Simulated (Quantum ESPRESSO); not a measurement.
# CaSe: deformation potentials from strained cells

Aim: how do the band edges of CaSe move and split under small strains?

Calculated with Quantum ESPRESSO 7.5; DFT PBE, scalar-relativistic, plane waves, PseudoDojo norm-conserving pseudopotentials, table sr-pbe-0.4.1-standard.

The database entry behind the starting cell differs from later determinations by our own check (0.1 to 0.3 % short, probably kX units), so it need not match the best structure at ambient conditions.

## 1. Set-up

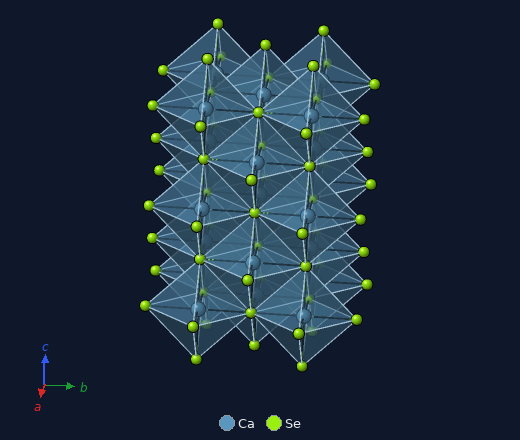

Start, viewed slightly off an axis; calcium blue, selenium green. 1×1×2 cells are drawn. This picture shows the conventional cell, with its axes. Some periodic images of atoms are drawn too.

Structure file:

```cif
data_structure
_symmetry_space_group_name_H-M 'Fm-3m'
_symmetry_Int_Tables_number 225
_cell_length_a 5.9120
_cell_length_b 5.9120
_cell_length_c 5.9120
_cell_angle_alpha 90.000
_cell_angle_beta 90.000
_cell_angle_gamma 90.000
_cell_volume 206.63
loop_
_atom_site_label
_atom_site_type_symbol
_atom_site_symmetry_multiplicity
_atom_site_Wyckoff_symbol
_atom_site_fract_x
_atom_site_fract_y
_atom_site_fract_z
_atom_site_occupancy
Ca1 Ca 4 a 0.00000 0.00000 0.00000 1
Se1 Se 4 b 0.50000 0.00000 0.00000 1
```

## 2. Ground state

The self-consistent density of the unstrained cell, on which its band runs build.

The input, scf.in:

```
&control
   calculation = 'scf'
   prefix = 'x'
   outdir = './tmp'
   pseudo_dir = './pseudo'
   tprnfor = .true.
   tstress = .true.
/
&system
   ibrav = 0
   nat = 2
   ntyp = 2
   ecutwfc = 86.0
   occupations = 'fixed'
   nbnd = 15
/
&electrons
   conv_thr = 1.0d-12
   mixing_beta = 0.7
   electron_maxstep = 100
/
ATOMIC_SPECIES
 Ca     40.0780  Ca.upf
 Se     78.9710  Se.upf
CELL_PARAMETERS angstrom
     0.000000000    2.956000000    2.956000000
     2.956000000    0.000000000    2.956000000
     2.956000000    2.956000000    0.000000000
ATOMIC_POSITIONS crystal
 Ca     0.000000000   0.000000000   0.000000000
 Se     0.500000000   0.500000000   0.500000000
K_POINTS automatic
 8 8 8 0 0 0
```

Run with:

```console
$ OMP_NUM_THREADS=1 mpirun -n 8 pw.x -nk 8 -in scf.in > scf.out
```

What it wrote:

```text
Program PWSCF v.7.5

     This program is part of the open-source Quantum ESPRESSO suite
     for quantum simulation of materials; please cite
         "P. Giannozzi et al., J. Phys.:Condens. Matter 21 395502 (2009);
         "P. Giannozzi et al., J. Phys.:Condens. Matter 29 465901 (2017);
         "P. Giannozzi et al., J. Chem. Phys. 152 154105 (2020);
     in publications or presentations arising from this work. More details at

     Message from routine setup:
[...]
Total force =     0.000000     Total SCF correction =     0.000000

     Computing stress (Cartesian axis) and pressure

          total   stress  (Ry/bohr**3)                   (kbar)     P=       11.35
   0.00007713  -0.00000000  -0.00000000           11.35       -0.00       -0.00
  -0.00000000   0.00007713  -0.00000000           -0.00       11.35       -0.00
  -0.00000000  -0.00000000   0.00007713           -0.00       -0.00       11.35

     Writing all to output data dir ./tmp/x.save/ :
     XML data file, charge density, pseudopotentials, collected wavefunctions

   JOB DONE.
[key lines of the parts left out:]
!    total energy              =    -320.19528896 Ry
convergence has been achieved in  12 iterations
```

The job ended after 14 s (8 MPI ranks of Arm Neoverse N1, shared host; peak memory 0.08 GiB; 1.9 min of CPU time).

Numbers from this step:

| Quantity | Value |
| --- | --- |
| free energy | -4356.4788 eV |
| energy per atom | -2178.2394 eV |
| volume per atom | 25.83 Å³ |
| pressure | 1.135 GPa |
| gap on the ground-state mesh | 2.030 eV |

At this level the gap is 2.03 eV on the k-mesh of the self-consistent run, which can miss the band edges.

## 3. Effective masses

The curvature is taken from levels at small steps around each extremum, in 13 directions and at two step lengths.

The input, bands.in:

```
&control
  verbosity = 'high'
   calculation = 'bands'
   prefix = 'x'
   outdir = './tmp'
   pseudo_dir = './pseudo'
/
&system
  nbnd = 21
   ibrav = 0
   nat = 2
   ntyp = 2
   ecutwfc = 86.0
   occupations = 'fixed'
/
&electrons
  diago_full_acc = .true.
  diago_thr_init = 1.0d-9
   conv_thr = 1.0d-12
   mixing_beta = 0.7
   electron_maxstep = 100
/
ATOMIC_SPECIES
 Ca     40.0780  Ca.upf
 Se     78.9710  Se.upf
CELL_PARAMETERS angstrom
     0.000000000    2.956000000    2.956000000
     2.956000000    0.000000000    2.956000000
     2.956000000    2.956000000    0.000000000
ATOMIC_POSITIONS crystal
 Ca     0.000000000   0.000000000   0.000000000
 Se     0.500000000   0.500000000   0.500000000
K_POINTS crystal
 106
   0.000000000 -0.500000000 -0.500000000 1
   0.000000000 -0.481181520 -0.481181520 1
   0.018818480 -0.500000000 -0.481181520 1
   0.018818480 -0.481181520 -0.500000000 1
   0.013306675 -0.486693325 -0.473386650 1
  -0.013306675 -0.486693325 -0.500000000 1
   0.013306675 -0.473386650 -0.486693325 1
  -0.013306675 -0.500000000 -0.486693325 1
      [... 98 more points cut here ...]
```

Run with:

```console
$ OMP_NUM_THREADS=1 mpirun -n 8 pw.x -nk 8 -in bands.in > bands.out
```

What it wrote:

```text
[banner, memory and clock lines left out]
Program PWSCF v.7.5

     Atomic positions and unit cell read from directory:
     ./tmp/x.save/

     Message from routine setup:
     using ibrav=0 with symmetry is DISCOURAGED, use correct ibrav instead

     G-vector sticks info

     bravais-lattice index     =            0
     lattice parameter (alat)  =       7.8998  a.u.
     unit-cell volume          =     348.6100 (a.u.)^3
     number of atoms/cell      =            2
     number of atomic types    =            2
     number of electrons       =        26.00
[...]
13.4448  13.4506  13.4506  17.5490  18.2101

          k =-0.7071 0.0266 0.0000 (  4724 PWs)   bands (ev):

[...]
13.4372  13.4446  13.4516  17.5380  18.1933

          k =-0.7071 0.0000 0.0266 (  4724 PWs)   bands (ev):

[...]
13.4372  13.4446  13.4516  17.5380  18.1933

     [... levels at further points cut ...]
          k = 0.0115-0.0115-0.0115 (  4669 PWs)   bands (ev):

   -38.5217 -38.5217 -38.5137 -38.5137 -38.5137 -32.3623 -13.3475 -13.3472
   -13.3472  -4.3885   7.3972   7.4094   7.4094  10.7836  11.1265  11.1278
    11.1278  11.6972  11.6972  17.1397  19.7335

     XML data file, pseudopotentials, collected wavefunctions
```

The job ended after 30 s (8 MPI ranks; peak memory 0.08 GiB; 3.9 min of CPU time).

Numbers from this step:

```yaml
gap: 2.030 eV
least_direct_gap_at_the_extrema: 2.964 eV
```

Principal masses from central differences at 0.008 and 0.03 1/Å; none where several bands meet, where no mass tensor could be fitted or where the gap at the point is too small for a parabola; 0.04 and 0.08 1/Å away from Γ, extrapolated to zero step, since the plane-wave count jumps with k. Band extrema:

| band | point | k1 | k2 | k3 | valleys in the zone | degeneracy | E - E_VBM (eV) | direct gap there (eV) | m1 (m_e) | m2 (m_e) | m3 (m_e) | DOS mass of one valley (m_e) | conductivity mass (m_e) | non-parabolicity (1/eV) |
| --- | --- | --- | --- | --- | --- | --- | --- | --- | --- | --- | --- | --- | --- | --- |
| conduction | X | 0 | -0.5 | -0.5 | 3 | 1 | 2.03 | 2.964 | 0.285 | 0.285 | 1.42 | 0.487 | 0.389 | - |
| valence | Γ | 0 | 0 | 0 | 1 | 3 | 0 | 3.354 | - | - | - | - | - | - |

The refined gap is 2.030 eV, within a few meV of the value on the ground-state mesh. The valence top is threefold here, which spin–orbit coupling would split.

## 4. Ground state of the strained cell: uniform, +1 %

Uniform scaling of the cell gives the volume potentials and the stiffness against it.

The cell differs from the one that the last finished run ended in (a 4.180 → 4.222 Å, b 4.180 → 4.222 Å, c 4.180 → 4.222 Å).

scf.in: that of step 2 with these lines changed.

```diff
@@ -17,3 +17,3 @@
 &electrons
-   conv_thr = 1.0d-12
+   conv_thr = 1.0d-10
    mixing_beta = 0.7
@@ -25,5 +25,5 @@
 CELL_PARAMETERS angstrom
-     0.000000000    2.956000000    2.956000000
-     2.956000000    0.000000000    2.956000000
-     2.956000000    2.956000000    0.000000000
+     0.000000000    2.985560000    2.985560000
+     2.985560000    0.000000000    2.985560000
+     2.985560000    2.985560000    0.000000000
 ATOMIC_POSITIONS crystal
@@ -32,2 +32,2 @@
 K_POINTS automatic
- 8 8 8 0 0 0
+ 6 6 6 0 0 0
```

Run with:

```console
$ OMP_NUM_THREADS=1 mpirun -n 8 pw.x -nk 8 -in scf.in > scf.out
```

What it wrote:

```text
[banner, memory and clock lines left out]
Program PWSCF v.7.5

     Message from routine setup:
     using ibrav=0 with symmetry is DISCOURAGED, use correct ibrav instead

     G-vector sticks info

     bravais-lattice index     =            0
     lattice parameter (alat)  =       7.9788  a.u.
     unit-cell volume          =     359.1733 (a.u.)^3
     number of atoms/cell      =            2
     number of atomic types    =            2
     number of electrons       =        26.00
[...]
atom    2 type  2   force =     0.00000000    0.00000000   -0.00000000

     Total force =     0.000000     Total SCF correction =     0.000000

     Computing stress (Cartesian axis) and pressure

          total   stress  (Ry/bohr**3)                   (kbar)     P=       -3.33
  -0.00002265   0.00000000   0.00000000           -3.33        0.00        0.00
   0.00000000  -0.00002265  -0.00000000            0.00       -3.33       -0.00
   0.00000000  -0.00000000  -0.00002265            0.00       -0.00       -3.33

     XML data file, charge density, pseudopotentials, collected wavefunctions
[key lines of the parts left out:]
!    total energy              =    -320.19550801 Ry
convergence has been achieved in  10 iterations
```

Run time: 7.8 s. Hardware: 8 MPI ranks; peak memory 0.35 GiB; 61 s of CPU time.

The run ends at a pressure of -0.33 GPa.

## 5. Strained cell: uniform, +1 %

The levels at the band extrema in this cell.

The input, bands.in:

```
&control
  verbosity = 'high'
   calculation = 'bands'
   prefix = 'x'
   outdir = './tmp'
   pseudo_dir = './pseudo'
/
&system
  nbnd = 21
   ibrav = 0
   nat = 2
   ntyp = 2
   ecutwfc = 86.0
   occupations = 'fixed'
/
&electrons
  diago_full_acc = .true.
  diago_thr_init = 1.0d-9
   conv_thr = 1.0d-10
   mixing_beta = 0.7
   electron_maxstep = 100
/
ATOMIC_SPECIES
 Ca     40.0780  Ca.upf
 Se     78.9710  Se.upf
CELL_PARAMETERS angstrom
     0.000000000    2.985560000    2.985560000
     2.985560000    0.000000000    2.985560000
     2.985560000    2.985560000    0.000000000
ATOMIC_POSITIONS crystal
 Ca     0.000000000   0.000000000   0.000000000
 Se     0.500000000   0.500000000   0.500000000
K_POINTS crystal
 4
   0.000000000  0.500000000  0.500000000 1
   0.500000000  0.000000000  0.500000000 1
   0.500000000  0.500000000  0.000000000 1
   0.000000000  0.000000000  0.000000000 1
```

Run with:

```console
$ OMP_NUM_THREADS=1 mpirun -n 8 pw.x -nk 8 -in bands.in > bands.out
```

What it wrote:

```text
[banner, memory and clock lines left out]
Program PWSCF v.7.5

     Atomic positions and unit cell read from directory:
     ./tmp/x.save/

     Message from routine setup:
     using ibrav=0 with symmetry is DISCOURAGED, use correct ibrav instead

     Message from routine divide_et_impera:
     suboptimal parallelization: some nodes have no k-points

     G-vector sticks info

     bravais-lattice index     =            0
     lattice parameter (alat)  =       7.9788  a.u.
     unit-cell volume          =     359.1733 (a.u.)^3
     number of atoms/cell      =            2
[...]
k = 0.0000 0.7071 0.0000 (  4824 PWs)   bands (ev):

   -38.8383 -38.8381 -38.8310 -38.8307 -38.8307 -32.7963 -13.8554 -13.8124
[...]
12.9606  13.0025  13.0025  16.9916  17.6618

          k = 0.0000 0.0000 0.7071 (  4824 PWs)   bands (ev):

[...]
12.9606  13.0025  13.0025  16.9916  17.6618

          k = 0.0000 0.0000 0.0000 (  4909 PWs)   bands (ev):

   -38.8381 -38.8381 -38.8309 -38.8309 -38.8309 -32.8041 -13.7834 -13.7834
   -13.7834  -4.6367   7.0662   7.0662   7.0662  10.2607  10.7821  10.7821
    10.7821  11.3194  11.3194  16.7430  19.1943

     XML data file, pseudopotentials, collected wavefunctions
```

Wall time 2.6 s (8 MPI ranks); peak memory 0.35 GiB.

From the highest filled level of the list; bands 1 to 13 are filled. Levels at the listed points:

```
 k1   k2   k3  band 11 (eV)  band 12 (eV)  band 13 (eV)  band 14 (eV)  band 15 (eV)  band 16 (eV)
  0  0.5  0.5        -2.446       -0.9061       -0.9061         2.097         4.937         4.985
0.5    0  0.5        -2.446       -0.9061       -0.9061         2.097         4.937         4.985
0.5  0.5    0        -2.446       -0.9061       -0.9061         2.097         4.937         4.985
  0    0    0             0             0             0         3.195         3.716         3.716
```

## 6. Ground state of the strained cell: uniform, -1 %

The same strain reversed: the difference of the two runs gives the linear term.

The cell differs from the one that the last finished run ended in (a 4.222 → 4.139 Å, b 4.222 → 4.139 Å, c 4.222 → 4.139 Å).

scf.in: that of step 4 with these lines changed.

```diff
@@ -25,5 +25,5 @@
 CELL_PARAMETERS angstrom
-     0.000000000    2.985560000    2.985560000
-     2.985560000    0.000000000    2.985560000
-     2.985560000    2.985560000    0.000000000
+     0.000000000    2.926440000    2.926440000
+     2.926440000    0.000000000    2.926440000
+     2.926440000    2.926440000    0.000000000
 ATOMIC_POSITIONS crystal
```

Run with:

```console
$ OMP_NUM_THREADS=1 mpirun -n 8 pw.x -nk 8 -in scf.in > scf.out
```

What it wrote:

```text
[banner, memory and clock lines left out]
Program PWSCF v.7.5

     Message from routine setup:
     using ibrav=0 with symmetry is DISCOURAGED, use correct ibrav instead

     G-vector sticks info

     bravais-lattice index     =            0
     lattice parameter (alat)  =       7.8208  a.u.
     unit-cell volume          =     338.2560 (a.u.)^3
     number of atoms/cell      =            2
     number of atomic types    =            2
     number of electrons       =        26.00
[...]
atom    2 type  2   force =     0.00000000    0.00000000   -0.00000000

     Total force =     0.000000     Total SCF correction =     0.000000

     Computing stress (Cartesian axis) and pressure

          total   stress  (Ry/bohr**3)                   (kbar)     P=       28.27
   0.00019215   0.00000000   0.00000000           28.27        0.00        0.00
   0.00000000   0.00019215   0.00000000            0.00       28.27        0.00
   0.00000000   0.00000000   0.00019215            0.00        0.00       28.27

     XML data file, charge density, pseudopotentials, collected wavefunctions
[key lines of the parts left out:]
!    total energy              =    -320.19384010 Ry
convergence has been achieved in  10 iterations
```

Elapsed: 7.9 s, on 8 MPI ranks; peak memory 0.35 GiB; 62 s of CPU time.

The run ends at a pressure of 2.83 GPa.

## 7. Strained cell: uniform, -1 %

bands.in: that of step 5 with these lines changed.

```diff
@@ -26,5 +26,5 @@
 CELL_PARAMETERS angstrom
-     0.000000000    2.985560000    2.985560000
-     2.985560000    0.000000000    2.985560000
-     2.985560000    2.985560000    0.000000000
+     0.000000000    2.926440000    2.926440000
+     2.926440000    0.000000000    2.926440000
+     2.926440000    2.926440000    0.000000000
 ATOMIC_POSITIONS crystal
```

Run with:

```console
$ OMP_NUM_THREADS=1 mpirun -n 8 pw.x -nk 8 -in bands.in > bands.out
```

What it wrote:

```text
[banner, memory and clock lines left out]
Program PWSCF v.7.5

     Atomic positions and unit cell read from directory:
     ./tmp/x.save/

     Message from routine setup:
     using ibrav=0 with symmetry is DISCOURAGED, use correct ibrav instead

     Message from routine divide_et_impera:
     suboptimal parallelization: some nodes have no k-points

     G-vector sticks info

     bravais-lattice index     =            0
     lattice parameter (alat)  =       7.8208  a.u.
     unit-cell volume          =     338.2560 (a.u.)^3
     number of atoms/cell      =            2
[...]
k = 0.0000 0.7071 0.0000 (  4568 PWs)   bands (ev):

   -38.1895 -38.1891 -38.1805 -38.1802 -38.1802 -31.8974 -12.9932 -12.9367
[...]
13.9142  13.9142  13.9361  18.1378  18.7809

          k = 0.0000 0.0000 0.7071 (  4568 PWs)   bands (ev):

[...]
13.9142  13.9142  13.9361  18.1378  18.7809

          k = 0.0000 0.0000 0.0000 (  4573 PWs)   bands (ev):

   -38.1892 -38.1892 -38.1805 -38.1805 -38.1805 -31.9084 -12.8990 -12.8990
   -12.8990  -4.1318   7.7794   7.7794   7.7794  11.2989  11.4754  11.4754
    11.4754  12.0717  12.0717  17.5391  20.3231

     XML data file, pseudopotentials, collected wavefunctions
```

Wall time 2.5 s (8 MPI ranks); peak memory 0.35 GiB.

From the highest filled level of the list; bands 1 to 13 are filled. Levels at the listed points:

| k1 | k2 | k3 | band 11 (eV) | band 12 (eV) | band 13 (eV) | band 14 (eV) | band 15 (eV) | band 16 (eV) |
| --- | --- | --- | --- | --- | --- | --- | --- | --- |
| 0 | 0.5 | 0.5 | -2.6 | -0.9632 | -0.9632 | 1.954 | 5.091 | 5.205 |
| 0.5 | 0 | 0.5 | -2.6 | -0.9632 | -0.9632 | 1.954 | 5.091 | 5.205 |
| 0.5 | 0.5 | 0 | -2.6 | -0.9632 | -0.9632 | 1.954 | 5.091 | 5.205 |
| 0 | 0 | 0 | 0 | 0 | 0 | 3.519 | 3.696 | 3.696 |

## 8. Ground state of the strained cell: along z, +1 %

A stretch along z lowers the symmetry: it can split degenerate edges and shift valleys on the z axis against those on x and y.

The cell differs from the one that the last finished run ended in (a 4.139 → 4.201 Å, b 4.139 → 4.201 Å, c 4.139 → 4.180 Å, γ 60.0 → 59.7°).

scf.in: that of step 6 with these lines changed.

```diff
@@ -25,5 +25,5 @@
 CELL_PARAMETERS angstrom
-     0.000000000    2.926440000    2.926440000
-     2.926440000    0.000000000    2.926440000
-     2.926440000    2.926440000    0.000000000
+     0.000000000    2.956000000    2.985560000
+     2.956000000    0.000000000    2.985560000
+     2.956000000    2.956000000    0.000000000
 ATOMIC_POSITIONS crystal
```

Run with:

```console
$ OMP_NUM_THREADS=1 mpirun -n 8 pw.x -nk 8 -in scf.in > scf.out
```

What it wrote:

```text
[banner, memory and clock lines left out]
Program PWSCF v.7.5

     Message from routine setup:
     using ibrav=0 with symmetry is DISCOURAGED, use correct ibrav instead

     G-vector sticks info

     bravais-lattice index     =            0
     lattice parameter (alat)  =       7.9394  a.u.
     unit-cell volume          =     352.0961 (a.u.)^3
     number of atoms/cell      =            2
     number of atomic types    =            2
     number of electrons       =        26.00
[...]
atom    2 type  2   force =     0.00000000    0.00000000   -0.00000000

     Total force =     0.000000     Total SCF correction =     0.000000

     Computing stress (Cartesian axis) and pressure

          total   stress  (Ry/bohr**3)                   (kbar)     P=        6.45
   0.00006397  -0.00000000   0.00000000            9.41       -0.00        0.00
  -0.00000000   0.00006397   0.00000000           -0.00        9.41        0.00
   0.00000000   0.00000000   0.00000369            0.00        0.00        0.54

     XML data file, charge density, pseudopotentials, collected wavefunctions
[key lines of the parts left out:]
!    total energy              =    -320.19536678 Ry
convergence has been achieved in   9 iterations
```

The job ended after 12 s (8 MPI ranks; peak memory 0.35 GiB).

The run ends at a pressure of 0.65 GPa.

## 9. Strained cell: along z, +1 %

bands.in: that of step 7 with these lines changed.

```diff
@@ -26,5 +26,5 @@
 CELL_PARAMETERS angstrom
-     0.000000000    2.926440000    2.926440000
-     2.926440000    0.000000000    2.926440000
-     2.926440000    2.926440000    0.000000000
+     0.000000000    2.956000000    2.985560000
+     2.956000000    0.000000000    2.985560000
+     2.956000000    2.956000000    0.000000000
 ATOMIC_POSITIONS crystal
```

Run with:

```console
$ OMP_NUM_THREADS=1 mpirun -n 8 pw.x -nk 8 -in bands.in > bands.out
```

What it wrote:

```text
[banner, memory and clock lines left out]
Program PWSCF v.7.5

     Atomic positions and unit cell read from directory:
     ./tmp/x.save/

     Message from routine setup:
     using ibrav=0 with symmetry is DISCOURAGED, use correct ibrav instead

     Message from routine divide_et_impera:
     suboptimal parallelization: some nodes have no k-points

     G-vector sticks info

     bravais-lattice index     =            0
     lattice parameter (alat)  =       7.9394  a.u.
     unit-cell volume          =     352.0961 (a.u.)^3
     number of atoms/cell      =            2
[...]
k = 0.0000 0.7107 0.0000 (  4748 PWs)   bands (ev):

   -38.6275 -38.6263 -38.6197 -38.6194 -38.6180 -32.5016 -13.5718 -13.5262
[...]
13.2809  13.2847  13.3178  17.3715  18.0074

          k = 0.0000 0.0000 0.7036 (  4776 PWs)   bands (ev):

[...]
13.2674  13.3022  13.3022  17.3498  18.0671

          k = 0.0000 0.0000 0.0000 (  4741 PWs)   bands (ev):

   -38.6275 -38.6262 -38.6196 -38.6196 -38.6182 -32.5104 -13.4952 -13.4926
   -13.4926  -4.4726   7.2950   7.2986   7.2986  10.5924  10.9663  11.0308
    11.0308  11.5545  11.5821  17.0038  19.5430

     XML data file, pseudopotentials, collected wavefunctions
```

The job ended after 2.7 s (8 MPI ranks; peak memory 0.35 GiB; 21 s of CPU time).

From the highest filled level of the list; bands 1 to 13 are filled. Levels at the listed points:

```csv
k1,k2,k3,band 11 (eV),band 12 (eV),band 13 (eV),band 14 (eV),band 15 (eV),band 16 (eV)
0,0.5,0.5,-2.488,-0.9494,-0.926,2.05,4.986,5.06
0.5,0,0.5,-2.488,-0.9494,-0.926,2.05,4.986,5.06
0.5,0.5,0,-2.517,-0.9026,-0.9026,2.054,5.006,5.036
0,0,0,-0.0036,0,0,3.294,3.668,3.732
```

[end of part 1 of 2]

[Launcher and loader lines and one remark on files are left out of these logs.]

[Logs are printed without paths, hosts, clocks, repeated set-up lines and the standing remarks that a program may print on its own settings, such as how far it seeks lower states.]

[Hosts, paths, dates, database ids (printed as entryN), source tags and the programs' standing remarks are cut or masked in the printed files.]
